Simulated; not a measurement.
# Bands of AgI along high-symmetry lines

AgI in the cubic space group Fm3̄m, with a = 5.899 Å. The bands below were computed with LDA (a plane-wave cutoff of 420 eV and 10 × 10 × 10 k-points). Dots are the computed points. Zero is the top of the valence band.

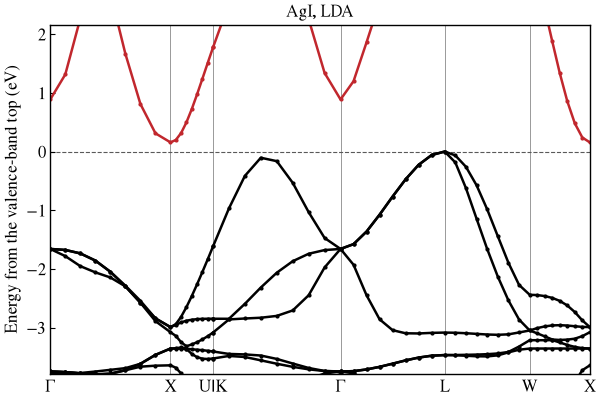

## Read from the plot

1. Where on the path is the highest filled state?
2. Where does the lowest empty state lie?
3. Is the gap on this path direct, and how large is it?

## Answers

1. At L.
2. At X.
3. Indirect, 0.16 eV; the smallest vertical gap is 2.55 eV.

No spin–orbit coupling is included, which for I changes the bands noticeably. The run says nothing on whether this crystal structure is the stable one.

Wall times of the underlying runs (LDA, AgI, 2 atoms, k-mesh 10×10×10, cutoff 420 eV), all on 2 threads of Intel Xeon Platinum 8259CL at 2.50GHz (Skylake/Cascade Lake), shared host:

| run | dense mesh | wall time |
| --- | --- | --- |
| cell relaxation | – | 4.3 s |
| SCF, dense-mesh levels and bands, from a saved state | 20×20×20 | 6 s |
